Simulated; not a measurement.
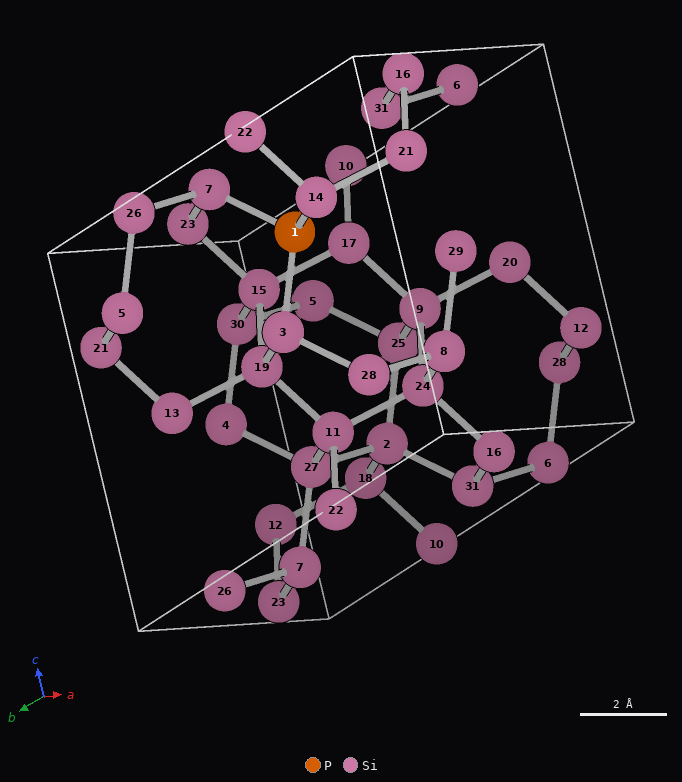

The input geometry (ball-and-stick view of the cell of the calculation, seen at an oblique angle; atoms are numbered from 1 in the order of the input). An atom can appear more than once, as a periodic image. Near neighbours in the periodic cell (some may lie outside the picture): P has 3 Si at 2.36 to 2.38 Å; Si has 4 Si at 2.36 to 2.38 Å; Si has 1 P at 2.36 to 2.38 Å and 3 Si at 2.36 to 2.38 Å; Si has 3 Si at 2.36 to 2.38 Å.

# Run report: Si30P, geometry relaxation (part 1 of 3)

The run: geometry relaxation of Si30P (defect cell, 31 atoms in the cell). Method and program: DFT PBE, scalar-relativistic, plane waves, PAW, spin-polarised.

The structure derives from a Materials Project entry. It belongs to a series of runs on one base structure; here: P after trading places with the vacancy, charge +0, atoms relaxed. Figures and captions count atoms from 1; the log counts them from 0 in places.

What the program printed
```
Engine: dft, aarch64-unknown-linux-gnu
Pseudopotentials: kind: paw
Pseudopotential: P, paw, valence charge 5, recommended cutoff 420 eV (normal), P.paw
Pseudopotential: Si, paw, valence charge 4, recommended cutoff 420 eV (normal), Si.paw
Functional definition: PBE
  parameter kappa = 0.804
  parameter beta = 0.06672455060314922
  exchange = pbe_x(kappa = kappa, mu = beta*pi^2/3)
  correlation = pbe_c(beta = beta)
Crystal: 31 atoms, lattice volume = 654.080 Å³
Basis set: ecut = 420 eV, 12787 PW (Γ), exchange–correlation on 128×128×144 points (8 copies of the dense FFT grid, shifted against one another)
Bands: 94, of which v1, the nominal top of the filled ones, is band 63 counted from 1 (62 counted from 0)
Symmetry: 2 space group operations
Space group: Cm (ITA 8), of the structure as read, at distance tolerance 8.7e-5 Å
Magnetic group: BNS 8.32 (UNI 39), of the structure as read, at distance tolerance 8.7e-5 Å
k-points: 3 of 8 (time reversal used)
Non-local potential: P, projectors of the file, l = 0: 2, l = 1: 2, l = 2: 2
Non-local potential: Si, projectors of the file, l = 0: 2, l = 1: 2, l = 2: 2
PAW form: soft (Blöchl's): semilocal exchange-correlation on the pseudo side does not see the compensation charge
PAW one-centre angular grid: P, 110 points (default); XC on 64 Gauss nodes
PAW one-centre angular grid: Si, 110 points (default); XC on 64 Gauss nodes
Initial density: superposition of atomic densities (chi_scale 0.1, normalization cell)
Starting moments: Σ|m| = 0.19 μB on 1 of 31 sites
Initial wavefunctions: pseudopotential atomic-orbital guess
Functional: x = pbe(κ = 0.804, μ = 0.2195149727645171), c = pbe(β = 0.06672455060314922)
SCF iter   1: F=—  HF=-19829.115503 eV  |F-HF|=—  |Δ(HF+E_count)|=         —  Δρ=2.16e-2 (↑2.15e-2 ↓2.16e-2)  dr2=1.16e1  dr2_m=2.48e-3  M=0.030 μB ∫|m|=0.072 μB  β_m=0.30  ethr=3.10e-3  ⟨swp⟩=8.0  Hψ=3020  notcnv=0  defer=16
preconditioner: auto → Resta (q_TF=auto, 2.071 Å⁻¹)  ε∞=5.3  [insulator: Δε(μ)=0.126 eV  Ē_g=7.797 eV  σ=0.020 eV  W_gap=0.57  n_scr=92 (ndim 8)  ℏωp=16.2 eV  f_vac=0.000  D(μ)=38.17/eV (n_scr^D=386)  ε∞_Penn≈5.3]
spin=Collinear: Resta preconditioning applied to the charge; magnetization (m = ρ↑ − ρ↓) channel mixes plain (no charge-response kernel on spin).
SCF iter   2: F=—  HF=-19827.976169 eV  |F-HF|=—  |Δ(HF+E_count)|=    1.14e0  Δρ=1.61e-2 (↑1.60e-2 ↓1.61e-2)  dr2=6.42e0  dr2_m=1.39e-3  M=0.049 μB ∫|m|=0.079 μB  β_m=0.30  ethr=3.10e-3  ⟨swp⟩=1.0  Hψ=654  notcnv=0  defer=35
preconditioner: auto → Kerker (q_TF=auto, 2.071 Å⁻¹)  [metal: Δε(μ)=0.010 eV  Ē_g=7.767 eV  σ=0.020 eV  W_gap=0.26  n_scr=92 (ndim 8)  ℏωp=16.2 eV  f_vac=0.000  D(μ)=34.86/eV (n_scr^D=330)]
spin=Collinear: Kerker preconditioning applied to the charge; magnetization (m = ρ↑ − ρ↓) channel mixes plain (no charge-response kernel on spin).
SCF iter   3: F=—  HF=-19826.626098 eV  |F-HF|=—  |Δ(HF+E_count)|=    1.35e0  Δρ=2.36e-3 (↑2.36e-3 ↓2.29e-3)  dr2=4.37e-1  dr2_m=8.13e-4  M=0.092 μB ∫|m|=0.109 μB  β_m=0.30  ethr=3.10e-3  ⟨swp⟩=4.7  Hψ=890  notcnv=0  defer=35
SCF iter   4: F=—  HF=-19826.605987 eV  |F-HF|=—  |Δ(HF+E_count)|=   2.01e-2  Δρ=1.71e-3 (↑1.71e-3 ↓1.58e-3)  dr2=2.00e-1  dr2_m=7.90e-4  M=0.167 μB ∫|m|=0.177 μB  β_m=0.30  ethr=3.50e-4  ⟨swp⟩=2.0  Hψ=618  notcnv=0  defer=146
SCF iter   5: F=—  HF=-19826.618645 eV  |F-HF|=—  |Δ(HF+E_count)|=   1.27e-2  Δρ=8.38e-4 (↑7.43e-4 ↓8.38e-4)  dr2=1.66e-2  dr2_m=1.39e-3  M=0.290 μB ∫|m|=0.296 μB  β_m=0.30  ethr=1.60e-4  ⟨swp⟩=3.0  Hψ=704  notcnv=0  defer=146
SCF iter   6: F=—  HF=-19826.627293 eV  |F-HF|=—  |Δ(HF+E_count)|=   8.65e-3  Δρ=8.46e-4 (↑7.32e-4 ↓8.46e-4)  dr2=7.51e-3  dr2_m=2.60e-3  M=0.439 μB ∫|m|=0.443 μB  β_m=0.30  ethr=1.33e-5  ⟨swp⟩=2.2  Hψ=705  notcnv=0  defer=146
SCF iter   7: F=—  HF=-19826.636079 eV  |F-HF|=—  |Δ(HF+E_count)|=   8.79e-3  Δρ=7.12e-4 (↑7.12e-4 ↓6.48e-4)  dr2=9.06e-4  dr2_m=2.68e-3  M=0.497 μB ∫|m|=0.505 μB  β_m=0.30  ethr=6.01e-6  ⟨swp⟩=2.0  Hψ=982  notcnv=0  defer=146
Mixer restart at iter 7: flushing history
spin-set hold released at iteration 7 (site moments contracting): the magnetisation degrees of freedom join the quasi-Newton model from the next iteration; the mixer history was flushed
SCF iter   8: F=—  HF=-19826.639739 eV  |F-HF|=—  |Δ(HF+E_count)|=   3.66e-3  Δρ=6.16e-4 (↑6.16e-4 ↓6.09e-4)  dr2=4.24e-4  dr2_m=2.20e-3  M=0.500 μB ∫|m|=0.519 μB  β_m=0.60  ethr=7.25e-7  ⟨swp⟩=2.8  Hψ=729  notcnv=0  defer=146
preconditioner: auto → Resta (q_TF=auto, 2.071 Å⁻¹)  ε∞=5.5  [insulator: Δε(μ)=0.058 eV  Ē_g=7.685 eV  σ=0.020 eV  W_gap=0.54  n_scr=92 (ndim 8)  ℏωp=16.2 eV  f_vac=0.000  D(μ)=16.59/eV (n_scr^D=116)  ε∞_Penn≈5.5]
spin=Collinear: Resta preconditioning applied to the charge; magnetization (m = ρ↑ − ρ↓) channel mixes plain (no charge-response kernel on spin).
SCF iter   9: F=—  HF=-19826.650631 eV  |F-HF|=—  |Δ(HF+E_count)|=   1.09e-2  Δρ=5.13e-4 (↑5.13e-4 ↓4.05e-4)  dr2=4.09e-4  dr2_m=1.25e-3  M=0.501 μB ∫|m|=0.603 μB  β_m=0.82  ethr=3.39e-7  ⟨swp⟩=3.8  Hψ=1178  notcnv=0  defer=146
SCF iter  10: F=—  HF=-19826.658453 eV  |F-HF|=—  |Δ(HF+E_count)|=   7.82e-3  Δρ=3.61e-4 (↑2.76e-4 ↓3.61e-4)  dr2=5.56e-4  dr2_m=5.88e-4  M=0.513 μB ∫|m|=0.730 μB  β_m=0.91  ethr=3.27e-7  ⟨swp⟩=3.8  Hψ=1173  notcnv=0  defer=146
SCF iter  11: F=—  HF=-19826.662724 eV  |F-HF|=—  |Δ(HF+E_count)|=   4.27e-3  Δρ=1.63e-4 (↑7.93e-5 ↓1.63e-4)  dr2=5.84e-4  dr2_m=6.29e-5  M=0.504 μB ∫|m|=0.860 μB  β_m=0.96  ethr=3.27e-7  ⟨swp⟩=3.8  Hψ=1238  notcnv=0  defer=146
SCF iter  12: F=—  HF=-19826.663039 eV  |F-HF|=—  |Δ(HF+E_count)|=   3.16e-4  Δρ=7.53e-5 (↑2.18e-5 ↓7.53e-5)  dr2=2.16e-4  dr2_m=7.07e-6  M=0.501 μB ∫|m|=0.894 μB  β_m=0.98  ethr=3.27e-7  ⟨swp⟩=2.7  Hψ=826  notcnv=0  defer=146
SCF iter  13: F=—  HF=-19826.663054 eV  |F-HF|=—  |Δ(HF+E_count)|=   1.50e-5  Δρ=2.27e-5 (↑1.60e-5 ↓2.27e-5)  dr2=3.57e-5  dr2_m=3.83e-7  M=0.501 μB ∫|m|=0.907 μB  β_m=0.99  ethr=1.73e-7  ⟨swp⟩=2.2  Hψ=705  notcnv=0  defer=146
SCF iter  14: F=—  HF=-19826.663050 eV  |F-HF|=—  |Δ(HF+E_count)|=   4.12e-6  Δρ=1.07e-5 (↑1.07e-5 ↓3.17e-6)  dr2=3.67e-6  dr2_m=1.93e-7  M=0.501 μB ∫|m|=0.911 μB  β_m=0.99  ethr=8.00e-9  ⟨swp⟩=20.7  Hψ=6186  notcnv=0
SCF iter  15: F=-19826.663051 eV  HF=-19826.663051 eV  |F-HF|=2.28e-8  |Δ(HF+E_count)|=   6.23e-7  Δρ=2.00e-6 (↑2.00e-6 ↓9.78e-7)  dr2=8.02e-8  dr2_m=9.21e-9  M=0.501 μB ∫|m|=0.908 μB  ethr=2.93e-9  ⟨swp⟩=12.3  Hψ=4155  notcnv=0
SCF 1 converged in 15 iterations: F = -19826.663051 eV  dr2 = 8.02e-8
  greatest PAW one-centre occupation: 0.799 electrons in one spin orbital (limit 2), on the P atom at site 0 (counted from 0), in its partial waves of l = 0
relax step   1: F+E_penalty+E_count = -19826.66305086 eV  Δ(F+E_penalty+E_count) = +0.000e0 eV  max|allowed force component| = 6.226e-1 eV/Å  Δτ_max = 0.0000 Å  (15 SCF iters, dr2 threshold 1.00e-5 eV, accepted)
Initial density: handed on by an earlier stage of this run
Starting moments: Σ|m| = 0.19 μB on 1 of 31 sites; this step starts from the density that it was given
Initial wavefunctions: those handed on with the density
iter 1 solved again at ethr=9.57e-5 eV; its pass at ethr=3.10e-3 eV (dr2=1.20e-1 eV) is discarded
SCF iter   1: F=—  HF=-19826.889145 eV  |F-HF|=—  |Δ(HF+E_count)|=         —  Δρ=2.18e-3 (↑2.05e-3 ↓2.18e-3)  dr2=1.22e-1  dr2_m=1.44e-3  M=0.612 μB ∫|m|=0.853 μB  β_m=0.30  ethr=9.57e-5  ⟨swp⟩=2.5  Hψ=2211  notcnv=0  defer=149
preconditioner: auto → Resta (q_TF=auto, 2.071 Å⁻¹)  ε∞=5.5  [insulator: Δε(μ)=0.153 eV  Ē_g=7.682 eV  σ=0.020 eV  W_gap=0.61  n_scr=92 (ndim 8)  ℏωp=16.2 eV  f_vac=0.000  D(μ)=18.84/eV (n_scr^D=136)  ε∞_Penn≈5.5]
spin=Collinear: Resta preconditioning applied to the charge; magnetization (m = ρ↑ − ρ↓) channel mixes plain (no charge-response kernel on spin).
SCF iter   2: F=—  HF=-19826.878930 eV  |F-HF|=—  |Δ(HF+E_count)|=   1.02e-2  Δρ=1.61e-3 (↑1.51e-3 ↓1.61e-3)  dr2=6.05e-2  dr2_m=8.59e-4  M=0.649 μB ∫|m|=0.856 μB  β_m=0.65  ethr=9.57e-5  ⟨swp⟩=1.0  Hψ=413  notcnv=0  defer=149
SCF iter   3: F=—  HF=-19826.876109 eV  |F-HF|=—  |Δ(HF+E_count)|=   2.82e-3  Δρ=3.44e-4 (↑3.07e-4 ↓3.44e-4)  dr2=3.63e-3  dr2_m=3.35e-4  M=0.805 μB ∫|m|=0.897 μB  β_m=0.82  ethr=4.84e-5  ⟨swp⟩=3.5  Hψ=859  notcnv=0  defer=149
SCF iter   4: F=—  HF=-19826.877296 eV  |F-HF|=—  |Δ(HF+E_count)|=   1.19e-3  Δρ=2.56e-4 (↑2.56e-4 ↓2.43e-4)  dr2=9.50e-4  dr2_m=2.84e-4  M=0.908 μB ∫|m|=0.963 μB  β_m=0.88  ethr=2.90e-6  ⟨swp⟩=2.7  Hψ=911  notcnv=0  defer=151
SCF iter   5: F=—  HF=-19826.878244 eV  |F-HF|=—  |Δ(HF+E_count)|=   9.48e-4  Δρ=1.61e-4 (↑1.43e-4 ↓1.61e-4)  dr2=1.44e-4  dr2_m=1.24e-4  M=0.965 μB ∫|m|=1.015 μB  β_m=0.94  ethr=7.60e-7  ⟨swp⟩=2.5  Hψ=789  notcnv=0  defer=151
SCF iter   6: F=—  HF=-19826.878758 eV  |F-HF|=—  |Δ(HF+E_count)|=   5.14e-4  Δρ=4.74e-5 (↑4.74e-5 ↓2.97e-5)  dr2=4.69e-5  dr2_m=6.90e-6  M=0.989 μB ∫|m|=1.044 μB  β_m=0.94  ethr=1.15e-7  ⟨swp⟩=3.3  Hψ=1035  notcnv=0  defer=151
iter 7 did not close the SCF: its close was put off for a magnetic moment that had not settled (scf_convergence_deferred on its scf_iter line)
SCF iter   7: F=-19826.878783 eV  HF=-19826.878781 eV  |F-HF|=1.34e-6  |Δ(HF+E_count)|=   2.39e-5  Δρ=1.64e-5 (↑1.64e-5 ↓1.39e-5)  dr2=1.88e-6  dr2_m=1.13e-6  M=0.993 μB ∫|m|=1.050 μB  β_m=0.97  ethr=1.94e-8  ⟨swp⟩=23.7  Hψ=6794  notcnv=0
iter 8 did not close the SCF: its close was put off for a magnetic moment that had not settled (scf_convergence_deferred on its scf_iter line)
SCF iter   8: F=-19826.878784 eV  HF=-19826.878783 eV  |F-HF|=4.99e-7  |Δ(HF+E_count)|=   1.57e-6  Δρ=7.82e-6 (↑7.01e-6 ↓7.82e-6)  dr2=3.99e-7  dr2_m=3.02e-7  M=0.992 μB ∫|m|=1.049 μB  β_m=0.98  ethr=1.50e-9  ⟨swp⟩=10.0  Hψ=4038  notcnv=0
iter 9 did not close the SCF: its close was put off for a magnetic moment that had not settled (scf_convergence_deferred on its scf_iter line)
SCF iter   9: F=-19826.878784 eV  HF=-19826.878784 eV  |F-HF|=5.12e-8  |Δ(HF+E_count)|=   1.16e-6  Δρ=2.92e-6 (↑2.49e-6 ↓2.92e-6)  dr2=7.31e-8  dr2_m=3.96e-8  M=0.993 μB ∫|m|=1.049 μB  β_m=0.99  ethr=3.19e-10  ⟨swp⟩=7.3  Hψ=3476  notcnv=0
SCF iter  10: F=-19826.878784 eV  HF=-19826.878784 eV  |F-HF|=1.42e-9  |Δ(HF+E_count)|=   1.76e-7  Δρ=6.80e-7 (↑6.80e-7 ↓6.44e-7)  dr2=9.20e-9  dr2_m=1.92e-9  M=0.993 μB ∫|m|=1.050 μB  ethr=5.85e-11  ⟨swp⟩=7.2  Hψ=3279  notcnv=0
SCF 2 converged in 10 iterations: F = -19826.878784 eV  dr2 = 9.20e-9
[... from here on the iterations of each SCF are left out, up to the last one ...]
relax step   2: F+E_penalty+E_count = -19826.87878435 eV  Δ(F+E_penalty+E_count) = -2.157e-1 eV  max|allowed force component| = 2.580e-1 eV/Å  Δτ_max = 0.1158 Å  (10 SCF iters, dr2 threshold 2.42e-5 eV, accepted)
preconditioner: auto → Resta (q_TF=auto, 2.071 Å⁻¹)  ε∞=5.5  [insulator: Δε(μ)=0.099 eV  Ē_g=7.661 eV  σ=0.020 eV  W_gap=1.00  n_scr=92 (ndim 8)  ℏωp=16.2 eV  f_vac=0.000  D(μ)=0.04/eV (n_scr^D=0)  ε∞_Penn≈5.5]
spin=Collinear: Resta preconditioning applied to the charge; magnetization (m = ρ↑ − ρ↓) channel mixes plain (no charge-response kernel on spin).
SCF 3 converged in 7 iterations: F = -19826.918412 eV  dr2 = 3.46e-8
relax step   3: F+E_penalty+E_count = -19826.91841155 eV  Δ(F+E_penalty+E_count) = -3.963e-2 eV  max|allowed force component| = 1.247e-1 eV/Å  Δτ_max = 0.0796 Å  (7 SCF iters, dr2 threshold 4.16e-6 eV, accepted)
preconditioner: auto → Resta (q_TF=auto, 2.071 Å⁻¹)  ε∞=5.5  [insulator: Δε(μ)=0.107 eV  Ē_g=7.654 eV  σ=0.020 eV  W_gap=1.00  n_scr=92 (ndim 8)  ℏωp=16.2 eV  f_vac=0.000  D(μ)=0.02/eV (n_scr^D=0)  ε∞_Penn≈5.5]
spin=Collinear: Resta preconditioning applied to the charge; magnetization (m = ρ↑ − ρ↓) channel mixes plain (no charge-response kernel on spin).
SCF 4 converged in 7 iterations: F = -19826.926505 eV  dr2 = 4.60e-9
relax step   4: F+E_penalty+E_count = -19826.92650515 eV  Δ(F+E_penalty+E_count) = -8.094e-3 eV  max|allowed force component| = 4.292e-2 eV/Å  Δτ_max = 0.0370 Å  (7 SCF iters, dr2 threshold 2.67e-6 eV, accepted)
preconditioner: auto → Resta (q_TF=auto, 2.071 Å⁻¹)  ε∞=5.5  [insulator: Δε(μ)=0.123 eV  Ē_g=7.652 eV  σ=0.020 eV  W_gap=1.00  n_scr=92 (ndim 8)  ℏωp=16.2 eV  f_vac=0.000  D(μ)=0.00/eV (n_scr^D=0)  ε∞_Penn≈5.5]
spin=Collinear: Resta preconditioning applied to the charge; magnetization (m = ρ↑ − ρ↓) channel mixes plain (no charge-response kernel on spin).
SCF 5 converged in 8 iterations: F = -19826.927094 eV  dr2 = 8.46e-10
relax step   5: F+E_penalty+E_count = -19826.92709412 eV  Δ(F+E_penalty+E_count) = -5.890e-4 eV  max|allowed force component| = 1.003e-1 eV/Å  Δτ_max = 0.0544 Å  (8 SCF iters, accepted)
preconditioner: auto → Resta (q_TF=auto, 2.071 Å⁻¹)  ε∞=5.5  [insulator: Δε(μ)=0.126 eV  Ē_g=7.653 eV  σ=0.020 eV  W_gap=1.00  n_scr=92 (ndim 8)  ℏωp=16.2 eV  f_vac=0.000  D(μ)=0.00/eV (n_scr^D=0)  ε∞_Penn≈5.5]
spin=Collinear: Resta preconditioning applied to the charge; magnetization (m = ρ↑ − ρ↓) channel mixes plain (no charge-response kernel on spin).
SCF 6 converged in 6 iterations: F = -19826.929668 eV  dr2 = 8.66e-9
  greatest PAW one-centre occupation: 0.800 electrons in one spin orbital (limit 2), on the P atom at site 0 (counted from 0), in its partial waves of l = 0
relax step   6: F+E_penalty+E_count = -19826.92966793 eV  Δ(F+E_penalty+E_count) = -2.574e-3 eV  max|allowed force component| = 1.895e-2 eV/Å  Δτ_max = 0.0178 Å  (6 SCF iters, dr2 threshold 1.19e-6 eV, accepted)
iter 1 solved again at ethr=6.87e-12 eV; its pass at ethr=3.10e-3 eV (dr2=8.58e-9 eV) is discarded
SCF iter   1: F=—  HF=-19826.929668 eV  |F-HF|=—  |Δ(HF+E_count)|=         —  Δρ=5.36e-7 (↑5.36e-7 ↓5.30e-7)  dr2=8.66e-9  dr2_m=3.85e-10  M=1.000 μB ∫|m|=1.059 μB  β_m=0.30  ethr=6.87e-12  ⟨swp⟩=1.0  Hψ=1356  notcnv=0
preconditioner: auto → Resta (q_TF=auto, 2.071 Å⁻¹)  ε∞=5.5  [insulator: Δε(μ)=0.127 eV  Ē_g=7.653 eV  σ=0.020 eV  W_gap=1.00  n_scr=92 (ndim 8)  ℏωp=16.2 eV  f_vac=0.000  D(μ)=0.00/eV (n_scr^D=0)  ε∞_Penn≈5.5]
spin=Collinear: Resta preconditioning applied to the charge; magnetization (m = ρ↑ − ρ↓) channel mixes plain (no charge-response kernel on spin).
iter 2 did not close the SCF: its close was put off for a magnetic moment that had not settled (scf_convergence_deferred on its scf_iter line)
SCF iter   2: F=-19826.929668 eV  HF=-19826.929668 eV  |F-HF|=4.63e-9  |Δ(HF+E_count)|=   2.72e-9  Δρ=4.23e-7 (↑4.15e-7 ↓4.23e-7)  dr2=4.95e-9  dr2_m=2.64e-10  M=1.000 μB ∫|m|=1.059 μB  β_m=0.65  ethr=6.87e-12  ⟨swp⟩=7.0  Hψ=2432  notcnv=0
SCF iter   3: F=-19826.929668 eV  HF=-19826.929668 eV  |F-HF|=4.07e-10  |Δ(HF+E_count)|=   5.91e-9  Δρ=1.08e-7 (↑9.98e-8 ↓1.08e-7)  dr2=3.57e-10  dr2_m=2.11e-11  M=1.000 μB ∫|m|=1.059 μB  ethr=3.96e-12  ⟨swp⟩=6.0  Hψ=2740  notcnv=0
SCF 7 converged in 3 iterations: F = -19826.929668 eV  dr2 = 3.57e-10
relax step   7: F+E_penalty+E_count = -19826.92966794 eV  Δ(F+E_penalty+E_count) = -3.409e-9 eV  max|allowed force component| = 1.895e-2 eV/Å  Δτ_max = 0.0000 Å  (3 SCF iters, accepted)
```

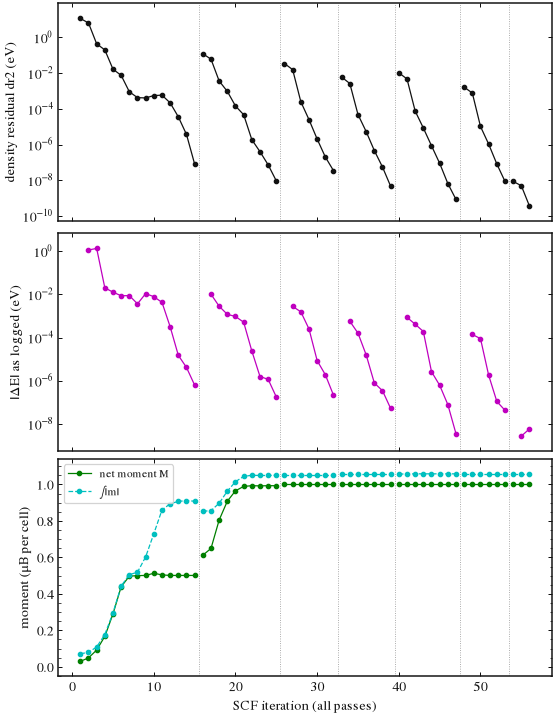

Convergence of the self-consistent field: density residual dr2, size of the energy change and magnetic moment against the SCF iteration. The dotted lines part the SCF passes of the relaxation: geometry steps, rejected trials and re-solves on a re-selected basis. The 7 passes take 3 to 15 iterations each, 56 in all. The net moment goes from 0.0 to 1.0 μB per cell.

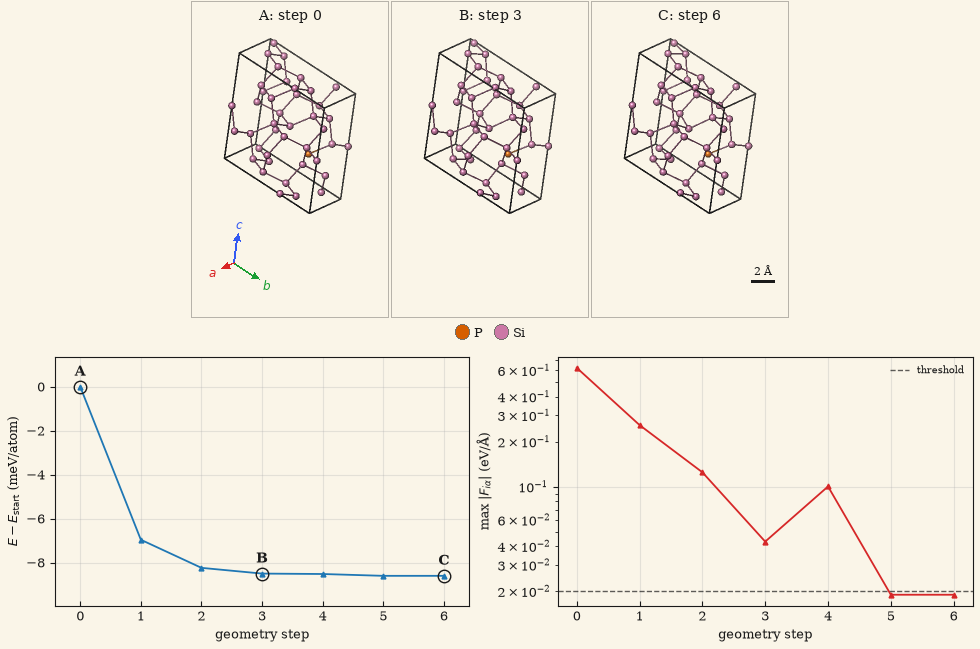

Frames of the relaxation (ball-and-stick view of the cell of the calculation (origin shifted), seen slightly off an axis) above the curves, on which the letters mark them (the first geometry is step 0 here and step 1 in the log).

Time and hardware: the PBE relaxation behind this (31 atoms in its input) took 3 min on 4 threads of Arm Neoverse V1, with a peak memory of 1.5 GiB. The command was `dft run input.yaml --threads 4 --pin off --max-ram 10240MiB --backend cpu --events-out ev --progress --plain --runs-dir out`. The host was shared, so the time is rough. The program was a development build.
